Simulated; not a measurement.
Geometry relaxation of FeB2 (part 1 of 2)

FeB2 (P6/mmm, 3 atoms in the cell), computed with DFT LDA, scalar-relativistic, plane waves, PAW, spin-polarised.

The structure derives from an entry of the Crystallography Open Database. Figures and captions count atoms from 1; the log counts them from 0 in places.

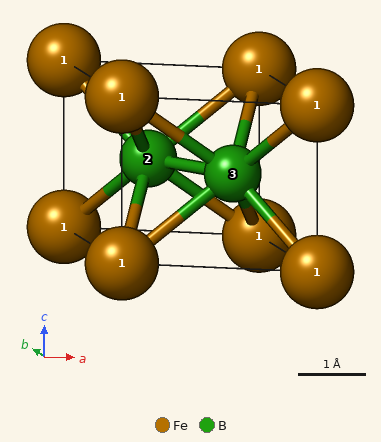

The input geometry (ball-and-stick view of the cell of the calculation, seen slightly off an axis; atoms are numbered from 1 in the order of the input). An atom can appear more than once, as a periodic image.

### The input
```yaml
crystal:
  lattice:
    - [3.0309351087, 0.0, 0.0]
    - [-1.5154675544, 2.6248668013, 0.0]
    - [0.0, 0.0, 2.5682760228]
  atoms:
    - { symbol: Fe, position: [0.0, 0.0, 0.0], spin: 0.28 }
    - { symbol: B, position: [0.3333333333, 0.6666666667, 0.5] }
    - { symbol: B, position: [0.6666666667, 0.3333333333, 0.5] }
basis:
  ecutwfc: 420
kpoints:
  mp_grid: { grid: [18, 18, 16] }
hamiltonian:
  xc: lda
scf:
  occupations: { method: gaussian, width: 0.1 }
output:
  forces: true
  stress: true
  eigenvalues: true
  populations: true
  write_density: true
  write_potential: true
  elf: true
  volumetric_format: npy
magnetization:
  spin_polarized: true
relax:
  adjacent_minimum: "off"
  f_tol: 0.005
  max_steps: 80
  cell: { stress_tol: 0.05 }
```

Run on 1 thread of Arm Neoverse V1, 24 GiB of memory available, shared host.

Launched with:
```bash
dft run input.yaml --threads 1 --pin off --max-ram 3072MiB --backend cpu --events-out ev --progress --plain --runs-dir out
```

### The program's output
```
Engine: dft, aarch64-unknown-linux-gnu
Pseudopotentials: kind: paw
Pseudopotential: Fe, paw, valence charge 16, recommended cutoff 420 eV (normal), Fe.paw
Pseudopotential: B, paw, valence charge 3, recommended cutoff 420 eV (normal), B.paw
Functional definition: SPW92
  exchange = slater_x
  correlation = pw_c
Crystal: 3 atoms, lattice volume = 20.433 Å³
Basis set: ecut = 420 eV, 393 PW (Γ)
Bands: 16, of which v1, the nominal top of the filled ones, is band 11 counted from 1 (10 counted from 0)
Symmetry: 24 space group operations
Space group: P6/mmm (ITA 191), of the structure as read, at distance tolerance 2.7e-5 Å
Magnetic group: BNS 191.233 (UNI 1463), of the structure as read, at distance tolerance 2.7e-5 Å
k-points: 333 of 5184
Non-local potential: Fe, projectors of the file, l = 0: 3, l = 1: 2, l = 2: 3, l = 3: 1
Non-local potential: B, projectors of the file, l = 0: 2, l = 1: 2, l = 2: 1
PAW form: soft (Blöchl's): semilocal exchange-correlation on the pseudo side does not see the compensation charge
PAW frozen core: Fe, regenerated for the run's functional, and the local potential with it (the file was generated under x = pbe(κ = 0.804, μ = 0.2195149727645171), c = pbe(β = 0.06672455060314922))
PAW frozen core: B, regenerated for the run's functional, and the local potential with it (the file was generated under x = pbe(κ = 0.804, μ = 0.2195149727645171), c = pbe(β = 0.06672455060314922))
PAW one-centre angular grid: Fe, 590 points (default); XC on 64 Gauss nodes
PAW one-centre angular grid: B, 110 points (default); XC on 64 Gauss nodes
Initial density: superposition of atomic densities (chi_scale 0.1, normalization cell)
Starting moments: Σ|m| = 0.28 μB on 1 of 3 sites
Initial wavefunctions: pseudopotential atomic-orbital guess
Functional: x = slater, c = lda
SCF iter   1: F=—  HF=-4720.970760 eV  |F-HF|=—  |Δ(HF+E_count)|=         —  Δρ=1.08e-1 (↑1.07e-1 ↓1.08e-1)  dr2=8.67e0  dr2_m=2.37e-3  M=0.267 μB ∫|m|=0.274 μB  β_m=0.30  ethr=3.10e-3  ⟨swp⟩=4.1  Hψ=45649  notcnv=0
Mixer restart at iter 1: flushing history
preconditioner: auto → none  [metal: Δε(μ)=0.002 eV  Ē_g=10.306 eV  σ=0.100 eV  W_gap=0.01  n_scr=8 (ndim 8)  ℏωp=30.7 eV  f_vac=0.000  D(μ)=2.32/eV (n_scr^D=26)  sad-step TF]
SCF iter   2: F=—  HF=-4718.166359 eV  |F-HF|=—  |Δ(HF+E_count)|=    2.80e0  Δρ=3.09e-2 (↑2.87e-2 ↓3.09e-2)  dr2=7.19e-1  dr2_m=8.71e-3  M=0.308 μB ∫|m|=0.309 μB  β_m=0.34  ethr=3.10e-3  ⟨swp⟩=3.0  Hψ=27145  notcnv=0  defer=364
SCF iter   3: F=—  HF=-4718.480624 eV  |F-HF|=—  |Δ(HF+E_count)|=   3.14e-1  Δρ=2.16e-2 (↑2.16e-2 ↓1.60e-2)  dr2=1.42e-1  dr2_m=4.65e-3  M=0.314 μB ∫|m|=0.315 μB  β_m=0.50  ethr=3.10e-3  ⟨swp⟩=2.0  Hψ=18227  notcnv=0  defer=362
SCF iter   4: F=—  HF=-4719.456986 eV  |F-HF|=—  |Δ(HF+E_count)|=         —  Δρ=2.46e-2 (↑2.46e-2 ↓1.34e-2)  dr2=2.37e-1  dr2_m=8.72e-3  M=0.358 μB ∫|m|=0.360 μB  β_m=0.50  ethr=6.46e-4  ⟨swp⟩=2.9  Hψ=20035  notcnv=0  defer=357
Mixer restart at iter 4: flushing history
SCF iter   5: F=—  HF=-4719.930841 eV  |F-HF|=—  |Δ(HF+E_count)|=   4.74e-1  Δρ=1.82e-2 (↑1.82e-2 ↓1.69e-2)  dr2=1.69e-1  dr2_m=1.73e-4  M=0.323 μB ∫|m|=0.325 μB  β_m=0.39  ethr=6.46e-4  ⟨swp⟩=3.0  Hψ=26344  notcnv=0  defer=384
SCF iter   6: F=—  HF=-4719.866861 eV  |F-HF|=—  |Δ(HF+E_count)|=   6.40e-2  Δρ=3.80e-3 (↑2.95e-3 ↓3.80e-3)  dr2=9.77e-3  dr2_m=1.58e-4  M=0.320 μB ∫|m|=0.322 μB  β_m=0.48  ethr=6.46e-4  ⟨swp⟩=2.1  Hψ=18758  notcnv=0  defer=388
SCF iter   7: F=—  HF=-4719.934284 eV  |F-HF|=—  |Δ(HF+E_count)|=   6.74e-2  Δρ=6.18e-3 (↑3.73e-3 ↓6.18e-3)  dr2=2.01e-2  dr2_m=3.23e-4  M=0.305 μB ∫|m|=0.307 μB  β_m=0.48  ethr=4.44e-5  ⟨swp⟩=1.8  Hψ=15380  notcnv=0  defer=388
SCF iter   8: F=—  HF=-4719.957411 eV  |F-HF|=—  |Δ(HF+E_count)|=   2.31e-2  Δρ=4.37e-3 (↑1.65e-3 ↓4.37e-3)  dr2=7.63e-3  dr2_m=4.13e-4  M=0.289 μB ∫|m|=0.291 μB  β_m=0.74  ethr=4.44e-5  ⟨swp⟩=2.2  Hψ=15968  notcnv=0  defer=387
SCF iter   9: F=—  HF=-4719.965784 eV  |F-HF|=—  |Δ(HF+E_count)|=   8.37e-3  Δρ=2.16e-3 (↑4.28e-4 ↓2.16e-3)  dr2=9.87e-4  dr2_m=2.41e-4  M=0.262 μB ∫|m|=0.264 μB  β_m=0.87  ethr=3.47e-5  ⟨swp⟩=2.3  Hψ=16417  notcnv=0  defer=387
SCF iter  10: F=—  HF=-4719.966443 eV  |F-HF|=—  |Δ(HF+E_count)|=   6.59e-4  Δρ=4.42e-4 (↑4.42e-4 ↓2.91e-4)  dr2=1.13e-4  dr2_m=1.79e-6  M=0.225 μB ∫|m|=0.227 μB  β_m=0.77  ethr=4.49e-6  ⟨swp⟩=2.0  Hψ=17136  notcnv=0  defer=381
SCF iter  11: F=—  HF=-4719.966447 eV  |F-HF|=—  |Δ(HF+E_count)|=   4.20e-6  Δρ=5.59e-5 (↑5.59e-5 ↓5.12e-5)  dr2=5.11e-7  dr2_m=4.26e-7  M=0.223 μB ∫|m|=0.224 μB  β_m=0.76  ethr=5.15e-7  ⟨swp⟩=2.1  Hψ=13574  notcnv=0  defer=381
SCF iter  12: F=—  HF=-4719.966448 eV  |F-HF|=—  |Δ(HF+E_count)|=   2.95e-7  Δρ=1.88e-5 (↑1.15e-5 ↓1.88e-5)  dr2=8.00e-8  dr2_m=1.17e-8  M=0.222 μB ∫|m|=0.223 μB  β_m=0.85  ethr=2.32e-9  ⟨swp⟩=2.0  Hψ=16252  notcnv=0  defer=381
SCF iter  13: F=—  HF=-4719.966448 eV  |F-HF|=—  |Δ(HF+E_count)|=   4.37e-9  Δρ=5.02e-6 (↑2.77e-6 ↓5.02e-6)  dr2=4.41e-9  dr2_m=1.82e-9  M=0.222 μB ∫|m|=0.223 μB  β_m=0.87  ethr=3.63e-10  ⟨swp⟩=2.0  Hψ=13922  notcnv=0  defer=381
SCF iter  14: F=-4719.966448 eV  HF=-4719.966448 eV  |F-HF|=1.40e-8  |Δ(HF+E_count)|=   4.81e-9  Δρ=4.90e-6 (↑3.55e-6 ↓4.90e-6)  dr2=1.52e-8  dr2_m=9.55e-11  M=0.222 μB ∫|m|=0.223 μB  ethr=2.00e-11  ⟨swp⟩=6.9  Hψ=55707  notcnv=0
SCF 1 converged in 14 iterations: F = -4719.966448 eV  dr2 = 1.52e-8
  greatest PAW one-centre occupation: 1.003 electrons in one spin orbital (limit 2), on the Fe atom at site 0 (counted from 0), in its partial waves of l = 1
relax step   1: F+E_penalty+E_count = -4719.96644761 eV  Δ(F+E_penalty+E_count) = +0.000e0 eV  max|allowed force component| = 1.912e-16 eV/Å  Δτ_max = 0.0000 Å  P = -0.355 GPa  Ω = 20.433 Å³  (14 SCF iters, dr2 threshold 1.00e-7 eV, accepted)
Crystal: 3 atoms, lattice volume = 20.421 Å³
Initial density: handed on by an earlier stage of this run
Starting moments: Σ|m| = 0.28 μB on 1 of 3 sites; this step starts from the density that it was given
Initial wavefunctions: those handed on with the density
iter 1 solved again at ethr=5.72e-8 eV; its pass at ethr=3.10e-3 eV (dr2=1.26e-5 eV) is discarded
SCF iter   1: F=—  HF=-4719.966502 eV  |F-HF|=—  |Δ(HF+E_count)|=         —  Δρ=3.37e-4 (↑3.37e-4 ↓9.20e-5)  dr2=1.25e-5  dr2_m=7.93e-6  M=0.219 μB ∫|m|=0.221 μB  β_m=0.65  ethr=5.72e-8  ⟨swp⟩=2.4  Hψ=59458  notcnv=0
preconditioner: auto → none  [metal: Δε(μ)=0.004 eV  Ē_g=10.240 eV  σ=0.100 eV  W_gap=0.02  n_scr=0 (ndim 8)  ℏωp=30.7 eV  f_vac=0.000  D(μ)=2.13/eV (n_scr^D=26)]
SCF iter   2: F=—  HF=-4719.966499 eV  |F-HF|=—  |Δ(HF+E_count)|=   2.56e-6  Δρ=3.13e-4 (↑1.01e-4 ↓3.13e-4)  dr2=2.31e-5  dr2_m=2.83e-6  M=0.219 μB ∫|m|=0.220 μB  β_m=0.38  ethr=5.68e-8  ⟨swp⟩=2.0  Hψ=18109  notcnv=0
SCF iter   3: F=—  HF=-4719.966498 eV  |F-HF|=—  |Δ(HF+E_count)|=   1.29e-6  Δρ=1.66e-4 (↑1.66e-4 ↓1.52e-4)  dr2=5.93e-8  dr2_m=4.70e-6  M=0.219 μB ∫|m|=0.220 μB  β_m=0.13  ethr=5.68e-8  ⟨swp⟩=2.0  Hψ=17262  notcnv=0
SCF iter   4: F=—  HF=-4719.966499 eV  |F-HF|=—  |Δ(HF+E_count)|=   7.03e-7  Δρ=1.42e-4 (↑1.39e-4 ↓1.42e-4)  dr2=5.12e-8  dr2_m=3.66e-6  M=0.218 μB ∫|m|=0.219 μB  β_m=0.22  ethr=2.70e-10  ⟨swp⟩=2.0  Hψ=18054  notcnv=0
SCF iter   5: F=—  HF=-4719.966500 eV  |F-HF|=—  |Δ(HF+E_count)|=   1.34e-6  Δρ=1.14e-4 (↑9.31e-5 ↓1.14e-4)  dr2=1.59e-7  dr2_m=1.93e-6  M=0.217 μB ∫|m|=0.218 μB  β_m=0.38  ethr=2.33e-10  ⟨swp⟩=2.2  Hψ=17957  notcnv=0
SCF iter   6: F=—  HF=-4719.966501 eV  |F-HF|=—  |Δ(HF+E_count)|=   6.56e-7  Δρ=4.96e-5 (↑3.54e-5 ↓4.96e-5)  dr2=5.67e-8  dr2_m=3.22e-7  M=0.215 μB ∫|m|=0.216 μB  β_m=0.78  ethr=2.33e-10  ⟨swp⟩=2.8  Hψ=20141  notcnv=0
SCF iter   7: F=—  HF=-4719.966500 eV  |F-HF|=—  |Δ(HF+E_count)|=   5.11e-7  Δρ=2.64e-5 (↑1.94e-5 ↓2.64e-5)  dr2=3.63e-7  dr2_m=3.66e-9  M=0.214 μB ∫|m|=0.215 μB  β_m=0.87  ethr=2.33e-10  ⟨swp⟩=2.5  Hψ=18989  notcnv=0
SCF iter   8: F=—  HF=-4719.966501 eV  |F-HF|=—  |Δ(HF+E_count)|=   5.17e-7  Δρ=1.75e-5 (↑1.14e-5 ↓1.75e-5)  dr2=1.56e-7  dr2_m=2.12e-9  M=0.214 μB ∫|m|=0.215 μB  β_m=0.94  ethr=2.33e-10  ⟨swp⟩=2.0  Hψ=17889  notcnv=0
SCF iter   9: F=-4719.966501 eV  HF=-4719.966501 eV  |F-HF|=1.20e-7  |Δ(HF+E_count)|=   1.49e-7  Δρ=1.39e-5 (↑1.12e-5 ↓1.39e-5)  dr2=1.28e-7  dr2_m=3.99e-10  M=0.214 μB ∫|m|=0.215 μB  ethr=2.33e-10  ⟨swp⟩=5.3  Hψ=58591  notcnv=0
SCF 2 converged in 9 iterations: F = -4719.966501 eV  dr2 = 1.28e-7
relax step   2: F+E_penalty+E_count = -4719.96650085 eV  Δ(F+E_penalty+E_count) = -5.324e-5 eV  max|allowed force component| = 2.035e-16 eV/Å  Δτ_max = 0.0000 Å  P = -0.199 GPa  Ω = 20.421 Å³  energy of the carried Pulay correction = +2.207e-5 eV  (9 SCF iters, dr2 threshold 3.00e-7 eV, accepted)
Crystal: 3 atoms, lattice volume = 20.397 Å³
iter 1 solved again at ethr=2.53e-7 eV; its pass at ethr=3.10e-3 eV (dr2=5.56e-5 eV) is discarded
SCF iter   1: F=—  HF=-4719.966585 eV  |F-HF|=—  |Δ(HF+E_count)|=         —  Δρ=1.01e-3 (↑1.01e-3 ↓4.36e-4)  dr2=5.53e-5  dr2_m=9.34e-5  M=0.207 μB ∫|m|=0.208 μB  β_m=0.65  ethr=2.53e-7  ⟨swp⟩=2.0  Hψ=59648  notcnv=0
preconditioner: auto → none  [metal: Δε(μ)=0.000 eV  Ē_g=10.248 eV  σ=0.100 eV  W_gap=0.00  n_scr=0 (ndim 8)  ℏωp=30.8 eV  f_vac=0.000  D(μ)=2.14/eV (n_scr^D=26)]
SCF iter   2: F=—  HF=-4719.966574 eV  |F-HF|=—  |Δ(HF+E_count)|=   1.19e-5  Δρ=8.79e-4 (↑2.21e-4 ↓8.79e-4)  dr2=1.10e-4  dr2_m=4.23e-5  M=0.204 μB ∫|m|=0.205 μB  β_m=0.51  ethr=2.51e-7  ⟨swp⟩=2.0  Hψ=18122  notcnv=0
SCF iter   3: F=—  HF=-4719.966590 eV  |F-HF|=—  |Δ(HF+E_count)|=   1.64e-5  Δρ=7.09e-4 (↑7.09e-4 ↓3.43e-4)  dr2=1.88e-5  dr2_m=5.07e-5  M=0.202 μB ∫|m|=0.203 μB  β_m=0.11  ethr=2.51e-7  ⟨swp⟩=2.0  Hψ=18135  notcnv=0
SCF iter   4: F=—  HF=-4719.966581 eV  |F-HF|=—  |Δ(HF+E_count)|=   8.46e-6  Δρ=4.55e-4 (↑4.55e-4 ↓4.13e-4)  dr2=2.50e-7  dr2_m=3.52e-5  M=0.200 μB ∫|m|=0.201 μB  β_m=0.28  ethr=8.55e-8  ⟨swp⟩=2.4  Hψ=14812  notcnv=0
SCF iter   5: F=—  HF=-4719.966588 eV  |F-HF|=—  |Δ(HF+E_count)|=   6.43e-6  Δρ=1.97e-4 (↑1.80e-4 ↓1.97e-4)  dr2=5.57e-8  dr2_m=6.61e-6  M=0.194 μB ∫|m|=0.195 μB  β_m=0.49  ethr=1.14e-9  ⟨swp⟩=2.6  Hψ=19926  notcnv=0
SCF iter   6: F=—  HF=-4719.966585 eV  |F-HF|=—  |Δ(HF+E_count)|=   2.95e-6  Δρ=4.34e-5 (↑4.34e-5 ↓2.33e-5)  dr2=7.40e-7  dr2_m=3.49e-8  M=0.189 μB ∫|m|=0.190 μB  β_m=0.74  ethr=2.53e-10  ⟨swp⟩=2.8  Hψ=21288  notcnv=0
SCF iter   7: F=—  HF=-4719.966587 eV  |F-HF|=—  |Δ(HF+E_count)|=   2.09e-6  Δρ=2.26e-5 (↑2.26e-5 ↓1.77e-5)  dr2=3.20e-7  dr2_m=1.48e-9  M=0.189 μB ∫|m|=0.190 μB  β_m=0.87  ethr=2.53e-10  ⟨swp⟩=2.6  Hψ=18770  notcnv=0
SCF iter   8: F=—  HF=-4719.966588 eV  |F-HF|=—  |Δ(HF+E_count)|=   5.49e-7  Δρ=6.85e-6 (↑3.70e-6 ↓6.85e-6)  dr2=2.29e-8  dr2_m=5.49e-10  M=0.189 μB ∫|m|=0.190 μB  β_m=0.94  ethr=2.53e-10  ⟨swp⟩=2.3  Hψ=18419  notcnv=0
SCF iter   9: F=-4719.966588 eV  HF=-4719.966588 eV  |F-HF|=1.54e-8  |Δ(HF+E_count)|=   4.93e-8  Δρ=5.24e-6 (↑3.78e-6 ↓5.24e-6)  dr2=1.64e-8  dr2_m=1.17e-10  M=0.189 μB ∫|m|=0.190 μB  ethr=1.04e-10  ⟨swp⟩=5.0  Hψ=56411  notcnv=0
SCF 3 converged in 9 iterations: F = -4719.966588 eV  dr2 = 1.64e-8
relax step   3: F+E_penalty+E_count = -4719.96658765 eV  Δ(F+E_penalty+E_count) = -8.679e-5 eV  max|allowed force component| = 3.639e-16 eV/Å  Δτ_max = 0.0000 Å  P = +0.096 GPa  Ω = 20.397 Å³  energy of the carried Pulay correction = +6.654e-5 eV  (9 SCF iters, dr2 threshold 3.00e-7 eV, accepted)
Crystal: 3 atoms, lattice volume = 20.398 Å³
iter 1 solved again at ethr=1.64e-8 eV; its pass at ethr=3.10e-3 eV (dr2=3.61e-6 eV) is discarded
```
